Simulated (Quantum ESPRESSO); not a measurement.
# CaC2: band edges, effective masses and transport, part 2 of 7

Wanted: the gap, valleys, effective masses and constant-relaxation-time transport of CaC2.

Quantum ESPRESSO 7.5; DFT PBEsol, scalar-relativistic, plane waves, PseudoDojo stringent norm-conserving pseudopotentials.

So far, gap on the ground-state mesh (eV): step 2 (a first look on a coarse mesh) 2.34.

## Step 3: Relaxation

Band edges move by tens of meV for each per cent of volume, so cell and ions are relaxed before anything is read from the bands.

relax.in reads:

```
&CONTROL
  calculation   = 'vc-relax'
  prefix        = 'x'
  outdir        = './tmp'
  pseudo_dir    = './pseudo'
  tprnfor       = .true.
  tstress       = .true.
  forc_conv_thr = 2.0d-05
  etot_conv_thr = 1.0d-07
  nstep         = 40
/
&SYSTEM
  ibrav       = 0
  nat         = 3
  ntyp        = 2
  ecutwfc     = 82.0
  occupations = 'fixed'
  nbnd        = 11
/
&ELECTRONS
  conv_thr         = 1.0d-11
  mixing_beta      = 0.7
  electron_maxstep = 100
/
&IONS
/
&CELL
  press_conv_thr = 0.1
/
ATOMIC_SPECIES
 Ca     40.0780  Ca.upf
 C      12.0110  C.upf
CELL_PARAMETERS angstrom
    -1.894877000    2.443261000    2.680131000
     1.894877000   -2.443261000    2.680131000
     1.894877000    2.443261000   -2.680131000
ATOMIC_POSITIONS crystal
 Ca     0.000000000   0.000000000   0.000000000
 C      0.371239000   0.500000000   0.871239000
 C      0.628761000   0.500000000   0.128761000
K_POINTS automatic
 8 8 8 0 0 0
```

Run with:

```sh
$ OMP_NUM_THREADS=1 mpirun -n 4 pw.x -nk 4 -in relax.in > relax.out
```

Output:

```text
[banner, memory and clock lines left out]
Program PWSCF v.7.5

     Message from routine setup:
     using ibrav=0 with symmetry is DISCOURAGED, use correct ibrav instead

     G-vector sticks info

     bravais-lattice index     =            0
     lattice parameter (alat)  =       7.7325  a.u.
     unit-cell volume          =     334.9373 (a.u.)^3
     number of atoms/cell      =            3
     number of atomic types    =            2
     number of electrons       =        18.00
     number of Kohn-Sham states=           11
     kinetic-energy cutoff     =      82.0000  Ry
     charge density cutoff     =     328.0000  Ry
     scf convergence threshold =      1.0E-11
     mixing beta               =       0.7000
     number of iterations used =            8  plain     mixing
     energy convergence thresh.=      1.0E-07
     force convergence thresh. =      2.0E-05
     press convergence thresh. =      1.0E-01
     Exchange-correlation= PBESOL
                           (   1   4  10   8   0   0   0)
     nstep                     =           40

     celldm(1)=   7.732464  celldm(2)=   0.000000  celldm(3)=   0.000000
     celldm(4)=   0.000000  celldm(5)=   0.000000  celldm(6)=   0.000000

     crystal axes: (cart. coord. in units of alat)
               a(1) = (  -0.463086   0.597105   0.654993 )
               a(2) = (   0.463086  -0.597105   0.654993 )
               a(3) = (   0.463086   0.597105  -0.654993 )

     reciprocal axes: (cart. coord. in units 2 pi/alat)
               b(1) = (  0.000000  0.837373  0.763366 )
               b(2) = (  1.079712 -0.000000  0.763366 )
               b(3) = (  1.079712  0.837373  0.000000 )

     PseudoPot. # 1 for Ca read from file:
     ./pseudo/Ca.upf
     Pseudo is Norm-conserving + core correction, Zval = 10.0
     Using radial grid of 1746 points,  6 beta functions with:
                l(1) =   0
                l(2) =   0
                l(3) =   1
                l(4) =   1
                l(5) =   2
                l(6) =   2

     PseudoPot. # 2 for C  read from file:
     ./pseudo/C.upf
     Pseudo is Norm-conserving + core correction, Zval =  4.0
     Using radial grid of 1248 points,  4 beta functions with:
                l(1) =   0
                l(2) =   0
                l(3) =   1
                l(4) =   1

     atomic species   valence    mass     pseudopotential
     Ca               10.00    40.07800     Ca( 1.00)
     C                 4.00    12.01100     C ( 1.00)

      8 Sym. Ops., with inversion, found

   Cartesian axes

     site n.     atom                  positions (alat units)
         1        Ca     tau(   1) = (   0.0000000   0.0000000   0.0000000  )
         2        C      tau(   2) = (   0.4630864   0.4433374  -0.0000000  )
         3        C      tau(   3) = (  -0.0000000   0.1537677   0.6549935  )

     number of k points=    95
                       cart. coord. in units 2pi/alat
        k(    1) = (   0.0000000   0.0000000   0.0000000), wk =   0.0039062
        k(    2) = (   0.1349640   0.1046717   0.0000000), wk =   0.0156250
        k(    3) = (   0.2699281   0.2093434   0.0000000), wk =   0.0156250
        k(    4) = (   0.4048921   0.3140150   0.0000000), wk =   0.0156250
        k(    5) = (  -0.5398561  -0.4186867   0.0000000), wk =   0.0078125
        k(    6) = (   0.1349640  -0.0000000   0.0954208), wk =   0.0156250
        k(    7) = (   0.2699281   0.1046717   0.0954208), wk =   0.0312500
        k(    8) = (   0.4048921   0.2093434   0.0954208), wk =   0.0312500
        k(    9) = (   0.5398561   0.3140150   0.0954208), wk =   0.0312500
        k(   10) = (  -0.4048921  -0.4186867   0.0954208), wk =   0.0312500
        k(   11) = (  -0.2699281  -0.3140150   0.0954208), wk =   0.0312500
        k(   12) = (  -0.1349640  -0.2093434   0.0954208), wk =   0.0312500
        k(   13) = (   0.0000000  -0.1046717   0.0954208), wk =   0.0156250
        k(   14) = (   0.2699281  -0.0000000   0.1908416), wk =   0.0156250
        k(   15) = (   0.4048921   0.1046717   0.1908416), wk =   0.0312500
        k(   16) = (   0.5398561   0.2093434   0.1908416), wk =   0.0312500
[...]
Dense  grid:    33695 G-vectors     FFT dimensions: (  45,  45,  45)

     Initial potential from superposition of free atoms

     starting charge      17.9952, renormalised to      18.0000
     Starting wfcs are   13 randomized atomic wfcs

     per-process dynamical memory:    42.0 Mb

     Self-consistent Calculation

     iteration #  1     ecut=    82.00 Ry     beta= 0.70
     Davidson diagonalization with overlap
     ethr =  1.00E-02,  avg # of iterations =  3.5

     total energy              =    -101.09802075 Ry
     estimated scf accuracy    <       0.50230542 Ry

     iteration #  2     ecut=    82.00 Ry     beta= 0.70
     Davidson diagonalization with overlap
     ethr =  2.79E-03,  avg # of iterations =  4.4

     total energy              =    -101.24213914 Ry
     estimated scf accuracy    <       0.19229241 Ry

     iteration #  3     ecut=    82.00 Ry     beta= 0.70
     Davidson diagonalization with overlap
     ethr =  1.07E-03,  avg # of iterations =  2.4

     total energy              =    -101.28470229 Ry
     estimated scf accuracy    <       0.00166677 Ry

     iteration #  4     ecut=    82.00 Ry     beta= 0.70
     Davidson diagonalization with overlap
     ethr =  9.26E-06,  avg # of iterations =  9.7

     total energy              =    -101.28790074 Ry
     estimated scf accuracy    <       0.00168602 Ry

     iteration #  5     ecut=    82.00 Ry     beta= 0.70
     Davidson diagonalization with overlap
     ethr =  9.26E-06,  avg # of iterations =  2.8

     total energy              =    -101.28806561 Ry
     estimated scf accuracy    <       0.00010397 Ry

     iteration #  6     ecut=    82.00 Ry     beta= 0.70
     Davidson diagonalization with overlap
     ethr =  5.78E-07,  avg # of iterations =  6.1

     total energy              =    -101.28813690 Ry
     estimated scf accuracy    <       0.00004229 Ry

     iteration #  7     ecut=    82.00 Ry     beta= 0.70
     Davidson diagonalization with overlap
     ethr =  2.35E-07,  avg # of iterations =  2.2

     total energy              =    -101.28814400 Ry
     estimated scf accuracy    <       0.00000104 Ry

     iteration #  8     ecut=    82.00 Ry     beta= 0.70
     Davidson diagonalization with overlap
     ethr =  5.76E-09,  avg # of iterations =  4.9

     total energy              =    -101.28814512 Ry
     estimated scf accuracy    <       0.00000009 Ry

     iteration #  9     ecut=    82.00 Ry     beta= 0.70
[...]
estimated scf accuracy    <       0.00000002 Ry

     iteration # 10     ecut=    82.00 Ry     beta= 0.70
     Davidson diagonalization with overlap
     ethr =  8.89E-11,  avg # of iterations =  3.9

     total energy              =    -101.28932228 Ry
     estimated scf accuracy    <          2.0E-10 Ry

     iteration # 11     ecut=    82.00 Ry     beta= 0.70
     Davidson diagonalization with overlap
     ethr =  1.14E-12,  avg # of iterations =  5.3

     total energy              =    -101.28932228 Ry
     estimated scf accuracy    <          4.6E-11 Ry

     iteration # 12     ecut=    82.00 Ry     beta= 0.70
     Davidson diagonalization with overlap
     ethr =  2.53E-13,  avg # of iterations =  3.3

     total energy              =    -101.28932228 Ry
     estimated scf accuracy    <          4.6E-13 Ry

     iteration # 13     ecut=    82.00 Ry     beta= 0.70
     Davidson diagonalization with overlap
     ethr =  1.00E-13,  avg # of iterations =  3.0

     total energy              =    -101.28932228 Ry
     estimated scf accuracy    <          2.9E-12 Ry

     iteration # 14     ecut=    82.00 Ry     beta= 0.70
     Davidson diagonalization with overlap
     ethr =  1.00E-13,  avg # of iterations =  1.0

     total energy              =    -101.28932228 Ry
     estimated scf accuracy    <          2.1E-13 Ry

     iteration # 15     ecut=    82.00 Ry     beta= 0.70
     Davidson diagonalization with overlap
     ethr =  1.00E-13,  avg # of iterations =  1.0

     End of self-consistent calculation

[...]
k = 0.2742 0.2111-0.0000 (  4004 PWs)   bands (ev):

[...]
k = 0.4113 0.3167-0.0000 (  4021 PWs)   bands (ev):

[...]
k =-0.1371-0.4222 0.2917 (  4020 PWs)   bands (ev):

[...]
k = 0.0000-0.3167 0.2917 (  4020 PWs)   bands (ev):

[...]
k = 0.1371-0.2111 0.2917 (  4012 PWs)   bands (ev):

[...]
k = 0.2742-0.1056 0.2917 (  4013 PWs)   bands (ev):

[...]
k =-0.4113 0.1056-0.3889 (  4013 PWs)   bands (ev):

[...]
k =-0.2742 0.2111-0.3889 (  4025 PWs)   bands (ev):

[...]
k =-0.1371 0.3167-0.3889 (  4016 PWs)   bands (ev):

[...]
k =-0.0000 0.0000 0.1944 (  4015 PWs)   bands (ev):

[...]
k = 0.5484 0.3167 0.2917 (  4036 PWs)   bands (ev):

[...]
k = 0.6854 0.4222 0.2917 (  4032 PWs)   bands (ev):

[...]
k =-0.2742-0.3167 0.2917 (  4024 PWs)   bands (ev):

[...]
k =-0.0000-0.1056 0.2917 (  4026 PWs)   bands (ev):

[...]
k = 0.1371-0.0000 0.2917 (  4010 PWs)   bands (ev):

[...]
k = 0.5484 0.2111 0.3889 (  4032 PWs)   bands (ev):

[...]
k = 0.6854 0.3167 0.3889 (  4034 PWs)   bands (ev):

[...]
k = 0.8225 0.4222 0.3889 (  4024 PWs)   bands (ev):

[...]
k = 0.0000-0.2111 0.3889 (  4022 PWs)   bands (ev):

[...]
k = 0.1371-0.1056 0.3889 (  4023 PWs)   bands (ev):

[...]
k = 0.2742-0.0000 0.3889 (  4017 PWs)   bands (ev):

[...]
k =-0.6854 0.0000-0.2917 (  4029 PWs)   bands (ev):

[...]
k = 0.0000 0.4222-0.1944 (  4015 PWs)   bands (ev):

[...]
k = 0.0000 0.3167-0.0972 (  4007 PWs)   bands (ev):

[...]
k = 0.1371 0.4222-0.0972 (  4021 PWs)   bands (ev):

[...]
k =-0.0000 0.2111-0.0000 (  4001 PWs)   bands (ev):

[...]
k = 0.1371 0.3167-0.0000 (  4016 PWs)   bands (ev):

[...]
k = 0.2742 0.4222 0.0000 (  4021 PWs)   bands (ev):

[...]
k =-0.5484-0.2111 0.0000 (  4022 PWs)   bands (ev):

[...]
k = 0.5484 0.4222 0.3889 (  4032 PWs)   bands (ev):

[...]
k =-0.0000 0.0000 0.3889 (  4034 PWs)   bands (ev):

[...]
k =-0.0000-0.1056 0.4861 (  4019 PWs)   bands (ev):

[...]
k = 0.1371-0.0000 0.4861 (  4023 PWs)   bands (ev):

[...]
k =-0.9596-0.1056-0.1944 (  4028 PWs)   bands (ev):

[...]
k =-0.8225-0.0000-0.1944 (  4025 PWs)   bands (ev):

[...]
k = 0.0000 0.5278-0.0972 (  4035 PWs)   bands (ev):

[...]
k =-0.9596-0.2111-0.0972 (  4043 PWs)   bands (ev):

[...]
k =-0.8225-0.1056-0.0972 (  4030 PWs)   bands (ev):

[...]
k =-0.6854 0.0000-0.0972 (  4031 PWs)   bands (ev):

[...]
k =-0.0000 0.4222-0.0000 (  4027 PWs)   bands (ev):

[...]
k = 0.1371 0.5278-0.0000 (  4034 PWs)   bands (ev):

[...]
k =-0.8225-0.2111-0.0000 (  4043 PWs)   bands (ev):

[...]
k =-0.6854-0.1056 0.0000 (  4041 PWs)   bands (ev):

[...]
k =-0.5484-0.0000-0.0000 (  4024 PWs)   bands (ev):

   -33.6919 -14.8671 -14.8464 -14.8327  -7.4401   1.2050   2.0209   3.1824
     4.2126   8.5927  10.0047

          k =-0.0000-0.0000 0.5833 (  4046 PWs)   bands (ev):

   -33.6962 -14.9136 -14.8947 -14.7208  -7.4478   1.1966   2.0219   3.5275
     3.7187   8.9802   9.2022

          k =-1.0967-0.1056-0.0972 (  4054 PWs)   bands (ev):

   -33.6951 -14.9210 -14.8948 -14.7237  -7.4650   0.9553   2.2962   3.6530
     3.6737   8.9881   9.5605

          k =-0.9596 0.0000-0.0972 (  4046 PWs)   bands (ev):

   -33.6937 -14.9096 -14.8977 -14.7470  -7.4498   1.1026   2.2780   3.3871
     3.6027   9.3214   9.4594

          k = 0.0000 0.6333 0.0000 (  4057 PWs)   bands (ev):

   -33.6961 -14.9054 -14.8985 -14.7201  -7.4782   0.6694   2.4769   3.5836
     4.1087   9.1707  10.1322

          k =-0.9596-0.1056 0.0000 (  4046 PWs)   bands (ev):

   -33.6936 -14.9046 -14.9009 -14.7471  -7.4617   0.9632   2.4189   3.3676
     3.7495   9.2763   9.7622

          k =-0.8225 0.0000 0.0000 (  4032 PWs)   bands (ev):

   -33.6913 -14.8918 -14.8808 -14.8015  -7.4245   1.0523   2.5566   2.7979
     3.8310   9.7887  10.3541

          k =-1.0967-0.8445-0.7777 (  4086 PWs)   bands (ev):

   -33.6940 -14.9146 -14.9089 -14.7271  -7.4787   1.0997   2.3180   3.4460
     3.6737   8.9153   9.4368

     highest occupied, lowest unoccupied level (ev):     4.5858    6.7279

!    total energy              =    -101.28932228 Ry
     estimated scf accuracy    <          7.5E-14 Ry

     The total energy is the sum of the following terms:
     one-electron contribution =     -30.34494057 Ry
     hartree contribution      =      21.15153604 Ry
     xc contribution           =     -22.85265064 Ry
     ewald contribution        =     -69.24326711 Ry

     convergence has been achieved in  15 iterations

     Forces acting on atoms (cartesian axes, Ry/au):

     atom    1 type  1   force =     0.00000000   -0.00000000   -0.00000000
     atom    2 type  2   force =    -0.00000000    0.00001705   -0.00000000
     atom    3 type  2   force =     0.00000000   -0.00001705    0.00000000

     Total force =     0.000024     Total SCF correction =     0.000000

     Computing stress (Cartesian axis) and pressure

          total   stress  (Ry/bohr**3)                   (kbar)     P=       -0.23
  -0.00000149   0.00000000   0.00000000           -0.22        0.00        0.00
   0.00000000  -0.00000162   0.00000000            0.00       -0.24        0.00
   0.00000000  -0.00000000  -0.00000155            0.00       -0.00       -0.23

     XML data file, charge density, pseudopotentials, collected wavefunctions
```

Wall time 4.6 min (4 MPI ranks of Arm Neoverse V1, shared host); peak memory 0.09 GiB; 18 min of CPU time.

Step by step:

| step | energy less that of the first step (eV) | largest force (eV/Å) | volume (Å³) |
| --- | --- | --- | --- |
| 1 | 0.0000 | 0.1525 | 49.63 |
| 2 | -0.0076 | 0.0827 | 49.07 |
| 3 | -0.0139 | 0.3751 | 48.18 |
| 4 | -0.0158 | 0.2294 | 47.36 |
| 5 | -0.0164 | 0.0183 | 47.57 |
| 6 | -0.0164 | 0.0021 | 47.58 |
| 7 | -0.0165 | 0.0031 | 47.58 |
| 8 | -0.0165 | 0.0024 | 47.57 |
| 9 | -0.0165 | 0.0001 | 47.56 |
| 10 | -0.0165 | 0.0012 | 47.56 |
| 11 | -0.0165 | 0.0016 | 47.56 |
| 12 | -0.0165 | 0.0008 | 47.56 |
| 13 | -0.0165 | 0.0002 | 47.56 |
| 14 | -0.0160 | 0.0004 | 47.56 |

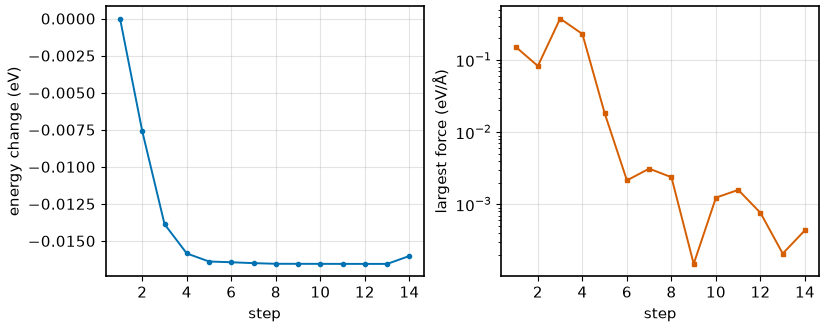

Energy and largest force along the relaxation.

| conventional cell, symmetrised | before | after | change |
| --- | --- | --- | --- |
| a (Å) | 3.790 | 3.731 | -1.5 % |
| b (Å) | 4.887 | 4.846 | -0.8 % |
| c (Å) | 5.360 | 5.261 | -1.8 % |
| volume (Å³/atom) | 16.54 | 15.85 | -4.2 % |

The relaxed structure:

```xyz
3
Lattice="-1.8655 2.4228 2.6306 1.8655 -2.4228 2.6306 1.8655 2.4228 -2.6306" Properties=species:S:1:pos:R:3 pbc="T T T"
Ca    0.0000    0.0000    0.0000
C     1.8655    1.7936    0.0000
C     0.0000    0.6291    2.6306
```

This step gave:

* free energy: -1378.1114 eV
* energy per atom: -459.3705 eV
* volume per atom: 15.85 Å³
* pressure: -0.02300 GPa
* gap on the ground-state mesh: 2.142 eV

The relaxation ends with a largest force of 4.4e-4 eV/Å.

[end of part 2 of 7]

[Launcher and loader lines and one remark on files are left out of these logs.]

[Logs are printed without paths, hosts, clocks, repeated set-up lines and the standing remarks that a program may print on its own settings, such as how far it seeks lower states.]

[Hosts, paths, dates, database ids (printed as entryN), source tags and the programs' standing remarks are cut or masked in the printed files.]
